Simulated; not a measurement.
**Run report: HfSiO$_{4}$, single-point calculation**

HfSiO$_{4}$ (I4₁/amd, 12 atoms in the cell), computed with DFT, PBE, plane waves, PAW, no spin polarisation.

The structure derives from an entry of the Crystallography Open Database.

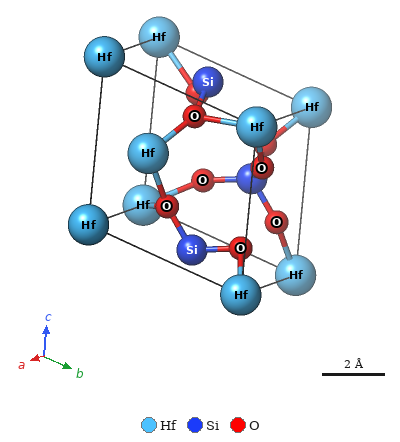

Fig. 1: The structure (ball-and-stick view of the cell of the calculation, seen slightly off an axis).

### Input file
```yaml
crystal:
  lattice:
    - [-3.3225788324, 3.3225788324, 3.0076893656]
    - [3.3225788324, -3.3225788324, 3.0076893656]
    - [3.3225788324, 3.3225788324, -3.0076893656]
  atoms:
    - { symbol: Hf, position: [0.75, 0.25, 0.5] }
    - { symbol: Hf, position: [0.0, 0.0, 0.0] }
    - { symbol: Si, position: [0.25, 0.75, 0.5] }
    - { symbol: Si, position: [0.5, 0.5, 0.0] }
    - { symbol: O, position: [0.1348187552, 0.3190406846, 0.8157780706] }
    - { symbol: O, position: [0.0690406846, 0.7532626139, 0.6842219294] }
    - { symbol: O, position: [0.5032626139, 0.3190406846, 0.1842219294] }
    - { symbol: O, position: [0.0690406846, 0.3848187552, 0.3157780706] }
    - { symbol: O, position: [0.6151812448, 0.9309593154, 0.6842219294] }
    - { symbol: O, position: [0.6809593154, 0.8651812448, 0.1842219294] }
    - { symbol: O, position: [0.2467373861, 0.9309593154, 0.3157780706] }
    - { symbol: O, position: [0.6809593154, 0.4967373861, 0.8157780706] }
basis:
  ecutwfc: 420
kpoints:
  mp_grid: { grid: [2, 2, 2] }
  band_path:
    path:
      - [[0.0, 0.0, 0.0], [0.0, 0.0, 0.5], [-0.5, 0.5, 0.5], [0.0, 0.0, 0.0], [0.45485916, 0.45485916, -0.45485916]]
      - [[-0.45485916, 0.54514084, 0.45485916], [-0.5, 0.5, 0.5]]
      - [[0.0, 0.0, 0.5], [0.25, 0.25, 0.25], [0.0, 0.5, 0.0], [0.0, 0.0, 0.0]]
    npoints: 10
hamiltonian:
  xc: pbe
scf:
  occupations: { method: fixed }
  n_extra_bands: 30
output:
  forces: true
  stress: true
  eigenvalues: true
  populations: true
  dos: { projected: true, de: 0.02, nscf_kmesh: { grid: [3, 3, 3] } }
  bader: false
```

Hardware: 1 thread of Intel Xeon @ 2.70GHz, 189 GiB of memory available, shared host.

Launched with:
```bash
dft run input.yaml --threads 1 --pin off --max-ram 2560MiB --backend cpu --events-out ev --progress --plain --runs-dir out
```

### What the program printed
```
scf.n_extra_bands = 30 over 54 filled bands (N_el = 108.0): the run solves 84 bands
Engine: dft, x86_64-unknown-linux-gnu
Pseudopotentials: kind: paw
Pseudopotential: Hf, paw, valence charge 26, recommended cutoff 420 eV (normal), Hf.paw
Pseudopotential: Si, paw, valence charge 4, recommended cutoff 420 eV (normal), Si.paw
Pseudopotential: O, paw, valence charge 6, recommended cutoff 420 eV (normal), O.paw
Functional definition: PBE
  parameter kappa = 0.804
  parameter beta = 0.06672455060314922
  exchange = pbe_x(kappa = kappa, mu = beta*pi^2/3)
  correlation = pbe_c(beta = beta)
Crystal: 12 atoms, lattice volume = 132.814 Å³
Basis set: ecut = 420 eV, 2547 PW (Γ), exchange–correlation on 80×80×80 points (8 copies of the dense FFT grid, shifted against one another)
Bands: 84, of which v1, the nominal top of the filled ones, is band 54 counted from 1 (53 counted from 0)
Symmetry: 16 space group operations
Space group: I41/amd (ITA 141), of the structure as read, at distance tolerance 5.1e-5 Å
k-points: 4 of 8
Non-local potential: Hf, projectors of the file, l = 0: 3, l = 1: 2, l = 2: 2, l = 3: 3
Non-local potential: Si, projectors of the file, l = 0: 2, l = 1: 2, l = 2: 2
Non-local potential: O, projectors of the file, l = 0: 2, l = 1: 2, l = 2: 1
PAW form: soft (Blöchl's): semilocal exchange-correlation on the pseudo side does not see the compensation charge
PAW one-centre angular grid: Hf, 590 points (default); XC on 64 Gauss nodes
PAW one-centre angular grid: Si, 110 points (default); XC on 64 Gauss nodes
PAW one-centre angular grid: O, 110 points (default); XC on 64 Gauss nodes
Initial density: superposition of atomic densities (neutral atoms: chi_scale 0, normalization atom), corrected by the library's trained network
Initial wavefunctions: pseudopotential atomic-orbital guess
Functional: x = pbe(κ = 0.804, μ = 0.2195149727645171), c = pbe(β = 0.06672455060314922)
SCF iter   1: F=—  HF=-37271.705477 eV  |F-HF|=—  |Δ(HF+E_count)|=         —  Δρ=1.91e-3  dr2=2.60e-3  ethr=1.77e-3  ⟨swp⟩=4.8  Hψ=1177  notcnv=0  defer=108
preconditioner: auto → Resta (q_TF=auto, 2.636 Å⁻¹)  ε∞=3.4  [insulator: Δε(μ)=5.309 eV  Ē_g=21.399 eV  n_scr=42 (ndim 8)  ℏωp=32.9 eV  f_vac=0.051  ε∞_Penn≈3.4]
SCF iter   2: F=—  HF=-37271.709098 eV  |F-HF|=—  |Δ(HF+E_count)|=   3.62e-3  Δρ=1.08e-3  dr2=7.08e-4  ethr=2.41e-6  ⟨swp⟩=2.0  Hψ=599  notcnv=0  defer=112
SCF iter   3: F=—  HF=-37271.709991 eV  |F-HF|=—  |Δ(HF+E_count)|=   8.93e-4  Δρ=2.59e-4  dr2=1.17e-4  ethr=6.56e-7  ⟨swp⟩=2.0  Hψ=454  notcnv=0  defer=112
SCF iter   4: F=—  HF=-37271.710011 eV  |F-HF|=—  |Δ(HF+E_count)|=   1.92e-5  Δρ=1.01e-4  dr2=1.80e-5  ethr=1.08e-7  ⟨swp⟩=2.2  Hψ=434  notcnv=0  defer=96
SCF iter   5: F=—  HF=-37271.710041 eV  |F-HF|=—  |Δ(HF+E_count)|=   3.04e-5  Δρ=4.61e-5  dr2=4.27e-6  ethr=1.67e-8  ⟨swp⟩=2.0  Hψ=401  notcnv=0  defer=96
SCF iter   6: F=—  HF=-37271.710041 eV  |F-HF|=—  |Δ(HF+E_count)|=   2.79e-7  Δρ=2.09e-5  dr2=5.05e-7  ethr=3.95e-9  ⟨swp⟩=2.0  Hψ=456  notcnv=0  defer=96
SCF iter   7: F=—  HF=-37271.710042 eV  |F-HF|=—  |Δ(HF+E_count)|=   1.81e-7  Δρ=1.07e-5  dr2=1.51e-7  ethr=9.26e-11  ⟨swp⟩=12.5  Hψ=2028  notcnv=0
SCF iter   8: F=-37271.710042 eV  HF=-37271.710042 eV  |F-HF|=3.86e-9  |Δ(HF+E_count)|=   1.26e-8  Δρ=1.82e-6  dr2=3.25e-9  ethr=9.26e-11  ⟨swp⟩=4.0  Hψ=899  notcnv=0
SCF 1 converged in 8 iterations: F = -37271.710042 eV  dr2 = 3.25e-9
  greatest PAW one-centre occupation: 0.999 electrons in one spin orbital (limit 2), on the Hf atom at site 1 (counted from 0), in its partial waves of l = 0
```

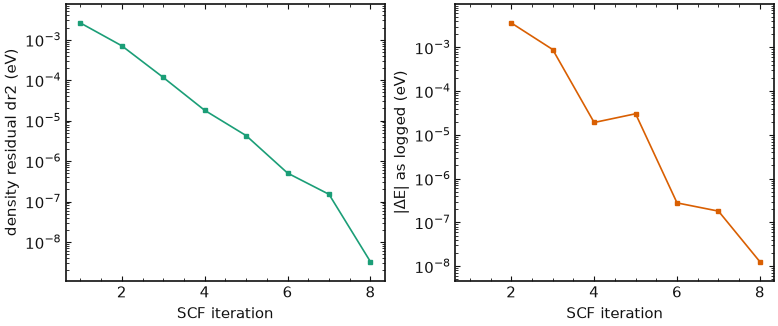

Fig. 2: Convergence of the self-consistent field: density residual dr2 and size of the energy change against the SCF iteration. The residual falls at every step.

```
NSCF: frozen V_eff on 83 k-points
NSCF: frozen V_eff on 6 k-points
SCF converged after 8 iterations
Free energy (F): -37271.710042 eV
Harris-Foulkes:  -37271.710042 eV  (|F-HF|=3.86e-9)
Internal energy: -37271.710042 eV  (E = F + TS)
E sigma→0 (E₀):  -37271.710042 eV
Fermi energy:    9.631708 eV
--- Per-component energies (eV) ---
  E_band       = -257.931417
  E_kinetic    = 2341.806219
  E_local      = -16118.462888  (includes V_loc(G=0)·N_el)
  E_nonlocal   = -2054.268105
  E_hartree    = 7197.806516
  E_xc         = -1303.121861
  E_vxc        = -1382.619834  (∫ρ·V_xc dr)
  E_paw        = -16146.209828  (= ΣΔE_a)
  E_vpaw       = 2559.981839  (= ΣTr[D̂ρ^β])
  E_aug_tail   = 0.020005  (compensation charges beyond the density's cutoff)
  E_ewald      = -11189.280099
  E_smearing   = -0.000000  (= −TS)
  E_closure    = 0.000000  (closes the sum)
  Σ components = -37271.710042   (vs F -37271.710042, Δ=0.00e0)
--- Forces (eV/Å), atoms counted from 1 ---
  atom   1  Hf     0.00000000    -0.00000000     0.00000000
  atom   2  Hf    -0.00000000    -0.00000000    -0.00000000
  atom   3  Si    -0.00000000     0.00000000    -0.00000000
  atom   4  Si     0.00000000    -0.00000000     0.00000000
  atom   5  O     -0.00000000     0.00021977    -0.00020567
  atom   6  O     -0.00021977     0.00000000    -0.00020567
  atom   7  O     -0.00000000    -0.00021977    -0.00020567
  atom   8  O      0.00021977     0.00000000    -0.00020567
  atom   9  O      0.00000000    -0.00021977     0.00020567
  atom  10  O     -0.00021977    -0.00000000     0.00020567
  atom  11  O      0.00000000     0.00021977     0.00020567
  atom  12  O      0.00021977     0.00000000     0.00020567
  max |Σ_I F_I| component: 5.96e-18 eV/Å
--- Stress (GPa, compression-positive) ---
        0.004196       0.000000       0.000000
        0.000000       0.004196       0.000000
        0.000000       0.000000      -0.000145
  P = ⅓ Tr σ = 0.0027 GPa (0.027 kbar)
--- Band table (eV) ---
  k-point 0: bands = ["-50.9007", "-50.8934", "-19.6763", "-19.6763", "-19.6070", "-19.5974", "-19.5169", "-19.5169", "-9.3957", "-8.4025", "-7.6228", "-7.5123", "-7.0478", "-7.0478", "-7.0157", "-7.0157", "-0.8005", "-0.7975", "-0.7936", "-0.7936", "-0.7823", "-0.7823", "-0.7766", "-0.7765", "-0.7763", "-0.7714", "-0.7663", "-0.7663", "-0.7644", "-0.7644", "2.0355", "3.6035", "3.9471", "4.4353", "4.4353", "5.1739", "5.4125", "5.6998", "6.4266", "6.5857", "6.5857", "6.7868", "7.2179", "7.2179", "8.0944", "8.0944", "8.8495", "8.8495", "8.8922", "8.9447", "9.0546", "9.0546", "9.1135", "9.6317", "15.2848", "15.5865", "15.6053", "15.7232", "15.7232", "16.6112", "16.6716", "16.8569", "16.8569", "17.5359", "18.6619", "19.2487", "19.2487", "19.9628", "20.4756", "20.4756", "21.1115", "22.7651", "23.3752", "23.4830", "23.7997", "23.9397", "24.1941", "24.1941", "24.2704", "24.2704", "26.4816", "26.6654", "27.2253", "27.5615"]
  k-point 1: bands = ["-50.8970", "-50.8970", "-19.6681", "-19.6681", "-19.5998", "-19.5998", "-19.5306", "-19.5306", "-8.7469", "-8.7469", "-7.4047", "-7.4047", "-7.3014", "-7.3014", "-7.2190", "-7.2190", "-0.8010", "-0.8010", "-0.8004", "-0.8004", "-0.7894", "-0.7894", "-0.7837", "-0.7837", "-0.7775", "-0.7775", "-0.7684", "-0.7684", "-0.7626", "-0.7626", "3.5430", "3.5430", "4.8683", "4.8683", "4.8822", "4.8822", "5.2531", "5.2531", "6.3126", "6.3126", "6.7578", "6.7578", "7.1481", "7.1481", "7.6513", "7.6513", "8.3143", "8.3143", "8.6798", "8.6798", "8.7573", "8.7573", "9.0675", "9.0675", "14.9568", "14.9568", "16.0281", "16.0281", "16.0330", "16.0330", "17.3609", "17.3609", "18.3938", "18.3938", "18.7868", "18.7868", "19.8012", "19.8012", "21.4176", "21.4176", "21.9058", "21.9058", "22.6141", "22.6141", "23.7639", "23.7639", "24.1051", "24.1051", "24.1920", "24.1920", "26.8582", "26.8582", "27.6115", "27.6115"]
  k-point 2: bands = ["-50.8988", "-50.8952", "-19.6818", "-19.6569", "-19.6464", "-19.5552", "-19.5477", "-19.5121", "-8.6260", "-8.6123", "-7.9589", "-7.5999", "-7.2578", "-7.1730", "-7.0472", "-7.0314", "-0.8077", "-0.7961", "-0.7940", "-0.7924", "-0.7894", "-0.7858", "-0.7821", "-0.7795", "-0.7785", "-0.7758", "-0.7681", "-0.7670", "-0.7653", "-0.7611", "2.7616", "3.5570", "4.3907", "4.6106", "5.3587", "5.4012", "5.5596", "5.6343", "6.2645", "6.5218", "6.8244", "6.9126", "7.1708", "7.2336", "7.4206", "7.6016", "7.8767", "8.0790", "8.3456", "8.5449", "8.7053", "8.8467", "9.3923", "9.4239", "15.1848", "15.3377", "16.0682", "16.2265", "16.3370", "16.7898", "17.2098", "17.5677", "17.8059", "17.9273", "18.6708", "19.3022", "19.3177", "19.5003", "20.8000", "21.0458", "21.1148", "21.2227", "23.0105", "23.1015", "23.1037", "23.1974", "23.8739", "24.0198", "25.3551", "25.4837", "25.9818", "26.4728", "27.0401", "27.4478"]
  k-point 3: bands = ["-50.8970", "-50.8970", "-19.6881", "-19.6881", "-19.6032", "-19.6032", "-19.5067", "-19.5067", "-8.8449", "-8.8449", "-7.6598", "-7.6598", "-7.1192", "-7.1192", "-6.9590", "-6.9590", "-0.7974", "-0.7974", "-0.7941", "-0.7941", "-0.7837", "-0.7837", "-0.7830", "-0.7830", "-0.7774", "-0.7774", "-0.7733", "-0.7733", "-0.7578", "-0.7578", "2.8165", "2.8165", "4.4924", "4.4924", "4.9360", "4.9360", "6.0060", "6.0060", "6.6534", "6.6534", "6.6988", "6.6988", "7.7203", "7.7203", "7.9189", "7.9189", "8.2051", "8.2051", "8.3452", "8.3452", "8.5859", "8.5859", "8.7518", "8.7518", "15.7363", "15.7363", "16.0540", "16.0540", "16.2165", "16.2165", "16.8722", "16.8722", "17.7059", "17.7059", "19.1011", "19.1011", "19.8399", "19.8399", "20.8597", "20.8597", "21.2645", "21.2645", "21.9182", "21.9182", "23.6919", "23.6919", "24.0271", "24.0271", "24.8754", "24.8754", "27.4514", "27.4514", "27.4888", "27.4888"]
--- Löwdin populations: 12 sites ---
  site symbol       q [e]
     0     Hf     24.4555
     1     Hf     24.4555
     2     Si      2.3400
     3     Si      2.3400
     4      O      6.7231
     5      O      6.7231
     6      O      6.7231
     7      O      6.7231
     8      O      6.7231
     9      O      6.7231
    10      O      6.7231
    11      O      6.7231
  spilling = 0.005782 (of n_electrons = 108.000000)
```

### Key numbers

```csv
quantity,value
outcome,converged
space group (tolerance 0.01 Å),I4₁/amd (141)
electrons treated,108
free energy,−37271.7100 eV
Fermi energy,9.632 eV
gap on the k-point mesh,5.33 eV
gap on the band path,5.30 eV
pressure,0.00 GPa
largest force (length of the vector),under 0.001 eV/Å
wall time,50 s
peak memory,0.69 GiB
```

### Remarks

These settings are looser than, or depart from, a standard set-up, so the numbers are not reference values for this system. Spin–orbit coupling is left out, which matters for Hf.
